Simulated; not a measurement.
# Y_Mg in MgO (Fm-3m), charge 0, part 2 of 2

Aim: the structure, spin and electronic states of Y_Mg in MgO (Fm-3m) with charge 0. The model is a cell of 54 host atoms with 1 Mg taken out and 1 Y put in.

Plane-wave PAW DFT, r2SCAN; relaxation and single points of a defect supercell.

So far: Starting point; Relaxing the atoms, r2SCAN.

## 2. Relaxing the atoms, r2SCAN (continued)

Level of this step: plane-wave PAW DFT, r2SCAN; relaxation of all atoms of a defect supercell; PAW set soft_1.

The steps of the relaxation:

| step | energy less that of the first step (eV) | largest force component (eV/Å) |
| --- | --- | --- |
| 1 | 0.0000 | 2.1522 |
| 2 | -1.1303 | 0.6288 |
| 3 | -1.4855 | 0.0396 |
| 4 | -1.4864 | 0.0151 |

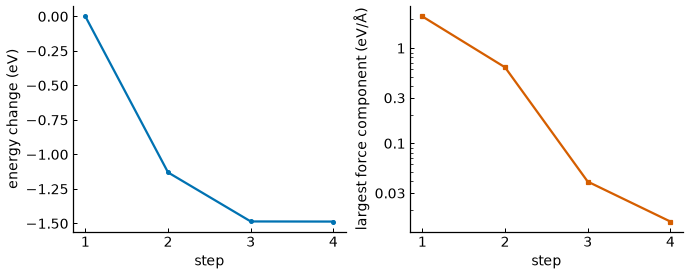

Energy and largest force along the relaxation.

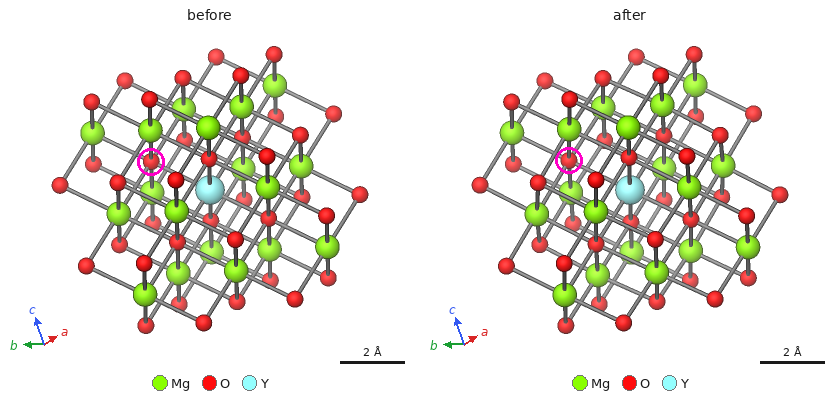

Before and after: the atoms that start within 5 Å of the centre. O34, which moves most, is ringed if it is among them.

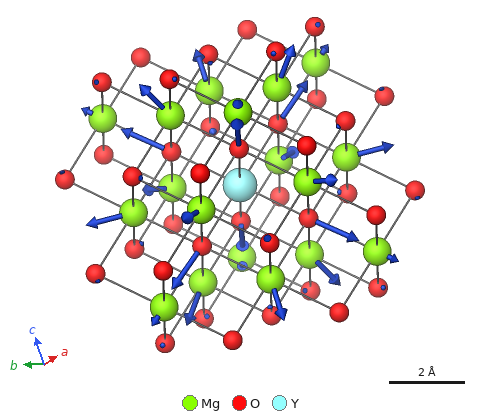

Displacements in the relaxation from the typed sites near the centre, exaggerated, the mean shift taken out; the longest in the cell stands for 0.08 Å.

The atoms that moved most (Å, from the sites as typed, ahead of the random displacement, the mean shift of all atoms taken out):

| atom | dx | dy | dz | length |
| --- | --- | --- | --- | --- |
| O34 | 0.081 | -0.005 | -0.006 | 0.081 |
| O28 | 0.006 | 0.005 | -0.081 | 0.081 |
| O32 | 0.005 | -0.081 | 0.005 | 0.081 |
| O46 | -0.005 | 0.081 | -0.005 | 0.081 |
| O50 | -0.005 | -0.005 | 0.081 | 0.081 |
| O44 | -0.081 | 0.005 | 0.005 | 0.081 |
| Mg21 | 0.046 | -0.046 | 0.000 | 0.065 |
| Mg35 | 0.046 | 0.000 | -0.046 | 0.064 |

The largest force component ends at 0.0151 eV/Å, within the tolerance of 0.02 eV/Å. The energy fell by 1.49 eV, counted from the randomly displaced start.

Neighbours of Y51 at the end:

| atom | distance (Å) |
| --- | --- |
| O50 | 2.185 |
| O34 | 2.185 |
| O32 | 2.185 |
| O46 | 2.185 |
| O28 | 2.185 |
| O44 | 2.185 |
| Mg39 | 3.037 |
| Mg15 | 3.038 |
| Mg33 | 3.038 |
| Mg53 | 3.038 |
| Mg45 | 3.038 |
| Mg49 | 3.038 |
| Mg9 | 3.039 |
| Mg37 | 3.039 |
| Mg13 | 3.039 |
| Mg47 | 3.039 |

## 3. Single point

Defect states can disperse in a cell of this size, so the energy is taken again at a 2×2×2 shifted mesh, on the relaxed structure. This run also reports how far each state near the gap is spread, and the spin density at the nuclei.

The sampling is now a 2×2×2 shifted mesh.

Input file q0_M1.point/input.yaml:

```yaml
crystal:
  checkpoint: "../q0_M1.relax.run"
  host: checkpoint
basis:
  ecutwfc: 500
  xc_grid: 2
hamiltonian:
  xc: r2scan
  pseudopotentials: { kind: paw, paw: { folder: soft_1 } }
kpoints:
  mp_grid: { grid: [2, 2, 2], shift: [0.5, 0.5, 0.5] }
magnetization:
  spin_polarized: true
  initial_magnetization: 1
  spin_locking: { lock_magnetization: hard }
scf:
  occupations: { method: fermi_dirac, width: 0.01 }
  max_iter: 100
output:
  forces: true
  eigenvalues: true
  charged_corrections:
    epsilon: 3.24
    static_epsilon: 10.37
    defect_position: [0.666667, 0.666667, 0.333333]
  eigenstates: { localisation: true }
  populations: true
  efg: {}
checkpoint:
  read: "../q0_M1.relax.run"
  write: "../q0_M1.point.run"
  compress: false
  write_wavefunctions: false
  write_every: 100000
```

Command:

```bash
$ dft run input.yaml --threads 4 --pin off --max-ram 7536MiB --backend cpu --events-out ev --progress --plain --runs-dir out
```

Numbers of over 12 decimals in the logs are rounded to 6 here.

Output:

```text
[...]
crystal.checkpoint: the structure is that of <dir>, a `relax` run, at its step 4: its result, under r2scan at a charge of 0 e; 54 atoms read, 0 with a starting moment; crystal.structure_sha256 for this input is
Y: output.efg is read without spin–orbit coupling, which moves field gradients at and beside such atoms by some per cent and up to a factor of two; PAW files take it under magnetization.noncollinear and magnetization.spin_orbit
[...]
Crystal: 54 atoms, lattice volume = 502.776 Å³
Basis set: ecut = 500 eV, 12675 PW (Γ), exchange–correlation on 144×144×144 points (8 copies of the dense FFT grid, shifted against one another)
Bands: 271, of which v1, the nominal top of the filled ones, is band 217 counted from 1 (216 counted from 0)
Symmetry: 1 space group operations
[...]
k-points: 4 of 8 (time reversal used)
[...]
Stability of the state it starts from, as read at its close in the collinear treatment: not read, because the mixer in use, unlike msr1, does not test its closes by its own steps (another_mixer); its run was given moments
Starting moments: Σ|m| = 1 μB on 54 of 54 sites; this step starts from the density that it was given
[...]
SCF iter  19: F=-69384.318936 eV  HF=-69384.318936 eV  |F-HF|=3.06e-10  |Δ(HF+E_count)|=  5.24e-10  Δρ=3.49e-7 (↑3.49e-7 ↓1.91e-7)  dr2=1.45e-9  dr2_τ=2.37e-11  dr2_m=8.86e-11  M=1.000 μB ∫|m|=1.018 μB  ethr=2.13e-12  ⟨swp⟩=3.0  Hψ=3822  notcnv=0
SCF 1 converged in 19 iterations: F = -69384.318936 eV  dr2 = 1.45e-9
[...]
SCF iter   4: F=—  HF=-69384.318928 eV  |F-HF|=—  |Δ(HF+E_count)|=   3.64e-3  Δρ=2.01e-5 (↑2.01e-5 ↓5.86e-6)  dr2=2.65e-6  dr2_τ=4.76e-8  dr2_m=4.83e-7  M=1.000 μB ∫|m|=1.018 μB  ethr=2.31e-7  ⟨swp⟩=1.0  Hψ=4476  notcnv=0
an SCF along what the orbitals of the run's state read of its open shells (or to have them read: on a GPU, or by another smearing), with the run's symmetry operations kept, reached no lower state that the run goes on to. This is no proof of a minimum
this state was not tested for a lower state beside it, because the mixer in use, unlike msr1, does not test its closes by its own steps (another_mixer; see scf.mixing.algorithm and scf.lower_state_search)
SCF converged after 19 iterations
Magnetization: 1.0000 μB (217.0000 up, 216.0000 down)
Absolute magnetization: 1.0190 μB (∫|ρ↑−ρ↓|, with the PAW one-centre terms)
[...]
Per-site moments (μB) at R_I (Å): [(0.00249011, 0.843357), (0.0075248, 0.850791), (0.00372677, 0.867417), [... 51 left out ...]
Free energy (F): -69384.318936 eV
[...]
Internal energy: -69384.313319 eV  (E = F + TS)
E sigma→0 (E₀):  -69384.316127 eV
Entropy (-TS):   -0.005617 eV (-0.104 meV/atom)
Fermi energy:    14.672329 (↑ 15.094913, ↓ 11.132266) eV
[...]
--- Forces (eV/Å), atoms counted from 1 ---
  atom   1  Mg    -0.00724045    -0.00709315    -0.18972627
  atom   2  O      0.00011690     0.00203200    -0.01726563
  [... 18 atoms left out ...]
  atom  21  Mg    -0.19169857     0.19248927    -0.00026673
  [... 6 atoms left out ...]
  atom  28  O      0.18466054     0.18676614    -0.79913572
  [... 3 atoms left out ...]
  atom  32  O      0.18705311    -0.79852093     0.18649607
  [... 1 atom left out ...]
  atom  34  O      0.80028819    -0.18756135    -0.18497854
  atom  35  Mg    -0.19220508    -0.00028125     0.19219257
  [... 8 atoms left out ...]
  atom  44  O     -0.80056313     0.18744476     0.18613772
  [... 1 atom left out ...]
  atom  46  O     -0.18854163     0.79794306    -0.18583149
  [... 3 atoms left out ...]
  atom  50  O     -0.18691298    -0.18586158     0.79995056
  atom  51  Y      0.00026198    -0.00006425    -0.00145312
  [... 1 atom left out ...]
  atom  53  Mg    -0.28523544    -0.28484037     0.10091851
  [... 1 atom left out ...]
  max |Σ_I F_I| component: 2.44e-2 eV/Å
--- PAW observables at the nuclei: V_zz in 10²¹ V/m², potentials from the cell's mean, atoms counted from 1 ---
  [... 40 lines on atoms farther from the defect left out ...]
  atom  21  Mg V_zz =    +0.273413   η = 0.6503   by run symmetry: allowed
            electrostatic potential = -1106.071768 V   contact ρ = 7811.844153 e/Å³   contact ρ_s (e/Å³): all electrons +0.317009, valence +0.309930
  [... 12 lines on atoms farther from the defect left out ...]
  atom  28  O  V_zz =    -2.567551   η = 0.3039   by run symmetry: allowed
[...]
atom  32  O  V_zz =    -2.568801   η = 0.3023   by run symmetry: allowed
[...]
atom  34  O  V_zz =    -2.567414   η = 0.3035   by run symmetry: allowed
[...]
atom  35  Mg V_zz =    +0.272089   η = 0.6677   by run symmetry: allowed
[...]
atom  44  O  V_zz =    -2.566335   η = 0.3038   by run symmetry: allowed
[...]
atom  46  O  V_zz =    -2.568701   η = 0.3017   by run symmetry: allowed
[...]
atom  50  O  V_zz =    -2.568227   η = 0.3035   by run symmetry: allowed
[...]
atom  51  Y  V_zz =    -2.614270   η = 0.0077   by run symmetry: allowed
[...]
atom  53  Mg V_zz =    +0.272265   η = 0.1359   by run symmetry: allowed
[...]
--- Band table (eV; the first three rows and the last of 8) ---
[...]
[... further k-points left out ...]
--- Löwdin populations: 54 sites ---
  site symbol       q [e]    m [muB]
     0     Mg      8.4436     0.0104
     1      O      7.4312     0.0093
  [... 18 atoms left out ...]
    20     Mg      8.4357     0.0158
  [... 6 atoms left out ...]
    27      O      7.2401     0.0140
  [... 3 atoms left out ...]
    31      O      7.2401     0.0140
  [... 1 atom left out ...]
    33      O      7.2401     0.0140
    34     Mg      8.4357     0.0158
  [... 8 atoms left out ...]
    43      O      7.2401     0.0140
  [... 1 atom left out ...]
    45      O      7.2401     0.0140
  [... 3 atoms left out ...]
    49      O      7.2401     0.0140
    50      Y     10.4936     0.3506
  [... 1 atom left out ...]
    52     Mg      8.4306     0.0116
  [... 1 atom left out ...]
  spilling = 0.008355 (of n_electrons = 433.000000)
```

It took 9.2 min on 4 threads of Arm Neoverse V2, shared host; peak memory 5.1 GiB; 36 min of CPU time.

Reading the cycles: dr2 is the Hartree energy of the density residual (eV), the measure of convergence; HF is the Harris–Foulkes estimate of the energy, which meets the free energy F at convergence.

Under r2SCAN at a 2×2×2 shifted mesh the largest force component on this structure is 0.80 eV/Å, so it isn't at rest in these settings.

States next to the filling edge at the first k-point, on the run's own zero (eigenstates.tsv). The participation number counts the atoms that a state is spread over, of 54; bands count from 0.

| spin | band | energy (eV) | occupation | participation | largest share on | share |
| --- | --- | --- | --- | --- | --- | --- |
| down | 210 | 7.564 | 1.00 | 19.2 | O28 | 0.12 |
| down | 211 | 7.607 | 1.00 | 30.2 | O50 | 0.04 |
| down | 212 | 7.675 | 1.00 | 30.1 | O26 | 0.05 |
| down | 213 | 7.675 | 1.00 | 30.0 | O52 | 0.05 |
| down | 214 | 7.998 | 1.00 | 29.3 | O32 | 0.05 |
| down | 215 | 7.998 | 1.00 | 29.3 | O28 | 0.05 |
| down | 216 | 14.259 | 0.00 | 53.4 | O8 | 0.02 |
| down | 217 | 15.523 | 0.00 | 3.8 | Y51 | 0.49 |
| down | 218 | 15.523 | 0.00 | 3.8 | Y51 | 0.49 |
| down | 219 | 15.807 | 0.00 | 4.3 | Y51 | 0.46 |
| down | 220 | 16.187 | 0.00 | 52.5 | O8 | 0.02 |
| up | 212 | 7.656 | 1.00 | 30.0 | O26 | 0.05 |
| up | 213 | 7.656 | 1.00 | 30.0 | O52 | 0.05 |
| up | 214 | 7.979 | 1.00 | 29.4 | O32 | 0.05 |
| up | 215 | 7.979 | 1.00 | 29.4 | O28 | 0.05 |
| up | 216 | 14.184 | 1.00 | 53.5 | O26 | 0.02 |
| up | 217 | 15.080 | 0.82 | 3.9 | Y51 | 0.49 |
| up | 218 | 15.405 | 0.00 | 3.8 | Y51 | 0.49 |
| up | 219 | 15.406 | 0.00 | 3.8 | Y51 | 0.49 |
| up | 220 | 16.127 | 0.00 | 52.6 | O8 | 0.02 |
| up | 221 | 16.745 | 0.00 | 50.1 | O6 | 0.05 |
| up | 222 | 16.903 | 0.00 | 49.6 | O40 | 0.03 |

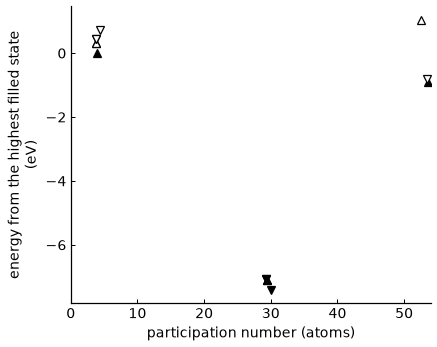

States next to the filling edge at the first k-point: energy against spread. Filled marks are occupied, open marks empty; triangles up and down are the spins.

Valence electrons by atom (Löwdin), nearest atoms first, with the excess over far atoms of the same element, which can also hold differences between inequivalent host sites (the log counts sites from 0):

| atom | distance from the centre (Å) | electrons | excess |
| --- | --- | --- | --- |
| Y51 | 0.01 | 10.494 | - |
| O34 | 2.17 | 7.240 | -0.191 |
| O28 | 2.18 | 7.240 | -0.191 |
| O32 | 2.18 | 7.240 | -0.191 |
| O46 | 2.19 | 7.240 | -0.191 |
| O50 | 2.19 | 7.240 | -0.191 |
| O44 | 2.20 | 7.240 | -0.191 |
| Mg35 | 3.03 | 8.436 | -0.012 |

The largest moments in the atoms' spheres: Y51 0.11, O44 0.01, O28 0.01, O50 0.01, O34 0.01, O32 0.01 μB.

Isotropic hyperfine couplings from the contact spin densities (Fermi contact term with core polarisation, no dipolar part), the largest:

| atom | isotope | distance from the centre (Å) | contact spin density (e/Å³) | A (MHz) |
| --- | --- | --- | --- | --- |
| O26 | 17O | 3.64 | 0.724 | -65.0 |
| O52 | 17O | 3.63 | 0.724 | -65.0 |
| O40 | 17O | 3.64 | 0.596 | -53.5 |
| O8 | 17O | 3.65 | 0.596 | -53.5 |
| O20 | 17O | 3.63 | 0.596 | -53.5 |
| O54 | 17O | 3.64 | 0.595 | -53.5 |
| O16 | 17O | 3.63 | 0.595 | -53.5 |
| O30 | 17O | 3.63 | 0.595 | -53.5 |
| O18 | 17O | 4.69 | 0.561 | -50.4 |
| O12 | 17O | 4.70 | 0.561 | -50.4 |

From the caveats of place-levels on the r2SCAN run of this state at a 2×2×2 shifted mesh, each cut to its opening words:

- charge 0 (1 μB): a band-filling correction moves a carrier to the host's band edge, which changes its energy by -0.843 eV
- charge 0 (1 μB): its alignment with the host at atomic sites is doubtful: the cell is too small to show whether the defect's potential has decayed: take a larger one
- charge 0 (1 μB): its moments are held at its close (magnetization.spin_locking), by a field of 0.418 eV a Bohr magneton, and its energy and levels are of the state that this [...]
- charge 0 (1 μB): flagged: stability check not made

## 4. What came out

```json
{
  "charge": "0",
  "total moment": "1.00 μB, locked in the input",
  "energy gained in the first finished relaxation of this state as set up": "1.49 eV, from the randomly displaced start",
  "largest displacement from the ideal sites": "0.08 Å",
  "neighbours of Y51": "O 2.18, O 2.18, O 2.18, O 2.18, O 2.18, O 2.18 Å",
  "move of Y51 off its site": "0.00 Å",
  "states at the filling edge": "filled in part"
}
```

**Reading.** At charge 0 the cell relaxes by 1.49 eV from its start (a figure that depends in part on that start) in its first finished relaxation; after the last one (r2SCAN) atoms stand up to 0.08 Å from the ideal sites. place-levels (r2SCAN) holds charge 0 at 1 μB, and puts (+1/0) at 5.68 eV (with band filling) and (0/−1) at 5.96 eV (with band filling) above the valence top, with a gap of 5.68 eV. The energy fell by 1.486 eV from the randomly displaced start; against the sites as typed, O34 ends farthest off, by 0.08 Å, once the mean shift is taken out. Under r2SCAN at a 2×2×2 shifted mesh, some levels at the filling edge are filled in part, under a smearing of 0.01 eV. Under r2SCAN at a 2×2×2 shifted mesh, the place-levels run that reads this state adds a band-filling term of -0.84 eV, which it does where it finds carriers beyond a band edge of the host. Under r2SCAN the spin or a carrier reads as spread out; as far as it is, those hyperfine couplings shrink as the cell grows and aren't those of a centre alone. Limits: the images are only 8.9 Å apart; r2SCAN makes the gap too small and tends to spread out bound carriers; force components of up to 0.80 eV/Å remain in a run at the final settings.

[Logs are printed without paths, hosts, clocks, repeated set-up lines and the standing remarks that a program may print on its own settings, such as how far it seeks lower states.]

[Hosts, paths, dates, database ids (printed as entryN), source tags and the programs' standing remarks are cut or masked in the printed files.]

[A defect's name tells the site on which it was built; relaxed atoms can leave that site.]

[For some hosts the program warned that the k-mesh of the response run may be too coarse for force constants and the static dielectric constant; such warnings are not shown here.]
